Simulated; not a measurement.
# B2Ru (Pmmn): relaxation of cell and ions from a Python script

What cell does B2Ru (Pmmn) relax to? Aim: a relaxation of cell and ions, for B2Ru (Pmmn), run from a script.

Computed with an electronic-structure code through its Python package. Level of theory: DFT PBEsol, plane waves, PAW.

## (1) Starting point

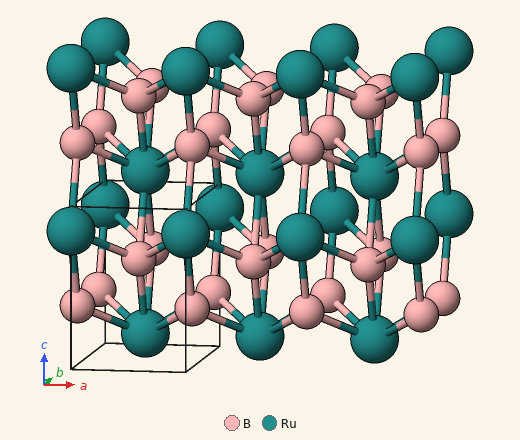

The structure that the script starts from, seen slightly off an axis (boron pink, ruthenium teal). 3×1×2 cells are drawn. Atoms on cell faces are repeated.

No structure file is read: the coordinates are typed or built in the script.

## (2) The script

File run_vcrelax.py:

```python
"""Variable-cell relaxation of B2Ru."""

import dft as az
import matplotlib.pyplot as plt
import numpy as np

config = {
    "kgrid": (9, 6, 7),
    "occupations": "Fermi-Dirac",
}

def edges_and_angles(cell):
    cell = np.asarray(cell)
    a, b, c = np.linalg.norm(cell, axis=1)
    cosines = cell[1] @ cell[2] / (b * c), cell[0] @ cell[2] / (a * c), cell[0] @ cell[1] / (a * b)
    return (a, b, c, *np.degrees(np.arccos(cosines)))


def main() -> None:
    system = (
        az.Lattice.of([2.865, 0.0, 0.0], [0.0, 4.645, 0.0], [0.0, 0.0, 4.045])
        .atom("B", [0.0, 0.809, 0.361])
        .atom("B", [0.0, 0.191, 0.361])
        .atom("B", [0.5, 0.309, 0.639])
        .atom("B", [0.5, 0.691, 0.639])
        .atom("Ru", [0.0, 0.0, 0.8492])
        .atom("Ru", [0.5, 0.5, 0.1508])
    )

    # part of the cell is held
    calc = (
        system.calculation()
        .functional(az.Functional.PBESOL)
        .kpoints(*config["kgrid"])
        .occupations(config["occupations"])
        .relax(max_steps=40, fix_cell=["c", "angles"])
    )
    steps = []


    def follow(event):
        if event["event"] != "relax_step":
            return
        row = event["data"]
        steps.append(row)
        print(f"step {row['step']:3d}  E = {row['lagrangian_ev']:.5f} eV  largest force component = {row['allowed_force_max_ev_ang']:.4f} eV/A  P = {row['pressure_gpa']:.3f} GPa")


    out = calc.session().plan(threads=1).execute(on_event=follow)
    data = out.report

    first, last = steps[0], steps[-1]
    symbols = [site.symbol for site in out.lattice.sites]
    print(f"energy gained {first['lagrangian_ev'] - last['lagrangian_ev']:.4f} eV in {len(steps) - 1} steps")
    for label, vectors in (("before", first["cell_ang"]), ("after", out.lattice.cell_ang)):
        print(label, "a b c (A) {:.4f} {:.4f} {:.4f}  angles {:.2f} {:.2f} {:.2f}".format(*edges_and_angles(vectors)), f" V = {abs(np.linalg.det(vectors)):.3f} A^3")
    print("final stress xx yy zz (GPa, compression positive):", np.round(np.diag(data["stress_gpa"]), 3) + 0.0)

    fig, (top, bottom) = plt.subplots(2, 1, sharex=True, figsize=(4.5, 4))
    top.plot([s["lagrangian_ev"] - last["lagrangian_ev"] for s in steps], "o-")
    top.set_ylabel("E - E(final) (eV)")
    bottom.semilogy([max(s["allowed_force_max_ev_ang"], 1e-6) for s in steps], "s-")
    bottom.set(xlabel="step", ylabel="largest force (eV/A)")
    fig.tight_layout()
    fig.savefig("relax.png", dpi=100)

    print("relaxed fractional positions")
    for site in out.lattice.sites:
        print(f"  {site.symbol:2s}", " ".join(f"{v % 1:8.5f}" for v in np.round(site.position_frac, 5)))

    energy = data["free_energy_ev"]
    print("B2Ru: {:.6f} eV = {:.6f} Ry = {:.6f} Ha".format(energy, energy / 13.605693, energy / 27.211386))
    print("Fermi level {:.4f} eV, {} k-points, {} symmetry operations".format(data["fermi_energy_ev"], data["n_kpoints"], data["n_symmetry_ops"]))


if __name__ == "__main__":
    main()
```

## (3) Launch

On the command line:

```bash
python run_vcrelax.py
```

The log of the run:

```text
DeckWarning: basis.ecutwfc = 420 eV, auto-derived from the records' recommended cutoffs: set by B (normal level)
step   1  E = -12245.58762 eV  largest force component = 0.4775 eV/A  P = -4.662 GPa
step   2  E = -12245.61246 eV  largest force component = 0.2753 eV/A  P = -1.098 GPa
step   3  E = -12245.62015 eV  largest force component = 0.0715 eV/A  P = -0.571 GPa
step   4  E = -12245.62090 eV  largest force component = 0.0514 eV/A  P = -1.290 GPa
step   5  E = -12245.62106 eV  largest force component = 0.0021 eV/A  P = -1.160 GPa
step   6  E = -12245.62108 eV  largest force component = 0.0001 eV/A  P = -1.147 GPa
step   7  E = -12245.62040 eV  largest force component = 0.0001 eV/A  P = -1.156 GPa
energy gained 0.0328 eV in 6 steps
before a b c (A) 2.8650 4.6450 4.0450  angles 90.00 90.00 90.00  V = 53.831 A^3
after a b c (A) 2.8475 4.6181 4.0450  angles 90.00 90.00 90.00  V = 53.192 A^3
final stress xx yy zz (GPa, compression positive): [-0.024 -0.008 -3.436]
relaxed fractional positions
  B   0.00000  0.80431  0.36272
  B   0.00000  0.19569  0.36272
  B   0.50000  0.30431  0.63728
  B   0.50000  0.69569  0.63728
  Ru  0.00000  0.00000  0.84842
  Ru  0.50000  0.50000  0.15158
B2Ru: -12245.620401 eV = -900.036507 Ry = -450.018253 Ha
Fermi level 17.8449 eV, 80 k-points, 8 symmetry operations
```

(Warnings from the package without file and line.)

Run time: 42 s. Hardware: 1 thread of Arm Neoverse V1, shared host; peak memory 0.5 GiB.

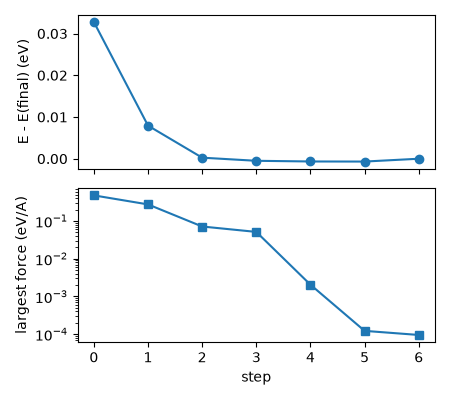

relax.png, as the script drew it.

## (4) Size and end state of the run

From the engine's report, whether the script printed it or not:

```
                                                                  item         value
                                                     SCF cycles in all            44
                                                       k-points solved            80
                                                           plane waves          1047
                                                                 bands            28
                                                     valence electrons            44
                                                      free energy (eV)  -12245.62040
                                                      Fermi level (eV)        17.845
lowest empty less highest filled level on the mesh, by band count (eV)        -1.286
                              pressure (GPa; positive when compressed)         -1.16
```

## (5) The relaxation, step by step

Step by step:

```csv
step,energy from step 1 (eV/cell),largest force component (eV/Å),pressure (GPa),volume (Å³)
1,0.0000,0.4775,-4.66,53.83
2,-0.0248,0.2753,-1.10,53.16
3,-0.0325,0.0715,-0.57,53.10
4,-0.0333,0.0514,-1.29,53.20
5,-0.0334,0.0021,-1.16,53.20
6,-0.0335,0.0001,-1.15,53.19
7,-0.0328,0.0001,-1.16,53.19
```

Step 1 is the start. Step 7 repeats the geometry before it on a plane-wave basis chosen anew for that cell, so its energy need not be comparable with the rows above.

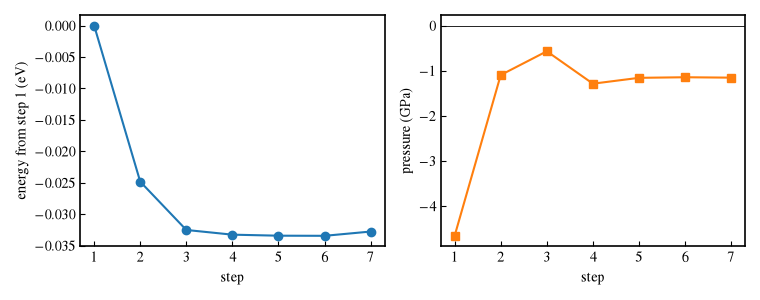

Energy and pressure along the relaxation.

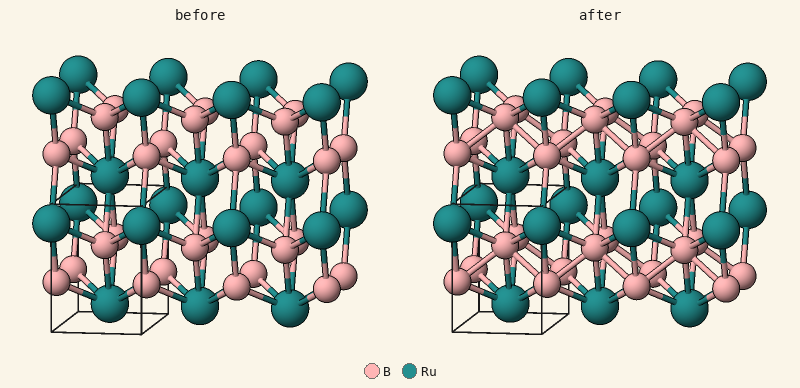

The structure before (left) and after (right) the relaxation, drawn at the same scale. The change is too small to see at this scale.

|  | before | after | change |
| --- | --- | --- | --- |
| a (Å) | 2.865 | 2.848 | -0.6 % |
| b (Å) | 4.645 | 4.618 | -0.6 % |
| c (Å) | 4.045 | 4.045 | 0.0 % |
| volume (Å³/atom) | 8.97 | 8.87 | -1.2 % |
| shortest distance (Å) | 1.774 | 1.807 | +1.9 % |
| space group (0.01 Å) | Pmmn | Pmmn | same |

Forces and stress were held to the start's 8 operations: a distortion of lower symmetry was not tested.

## (6) Outcome

| quantity | value |
| --- | --- |
| free energy | -12245.6204 eV (-2040.9367 eV/atom) |
| moves of the relaxation | 5 |
| energy gained (ahead of the last change of basis) | 5.6 meV/atom |
| last largest force component | 0.0001 eV/Å |
| relaxed conventional cell | a = 2.848 Å, b = 4.618 Å, c = 4.045 Å, α = 90.00°, β = 90.00°, γ = 90.00° |
| space group at the end | Pmmn |

**Reading.** The volume shrank by 1.2 % over 5 moves, and the space group stayed Pmmn. A total without «per atom» is that of the cell as typed. The run is spin-unpolarised. Part of the cell is held or a pressure is applied, so the end point needn't be the zero-pressure lattice. For a metal this k-point mesh is coarse: on a finer one energies can move by several to tens of meV an atom and pressures by half a GPa or more, differences at one mesh by less. An absolute Fermi energy rests on an arbitrary zero of the periodic potential and has no direct meaning. Energies along a relaxation are free energies. Rows at an unchanged volume are solved on a plane-wave basis chosen afresh for that cell, so the energy jumps there and such rows are no steps of the walk.
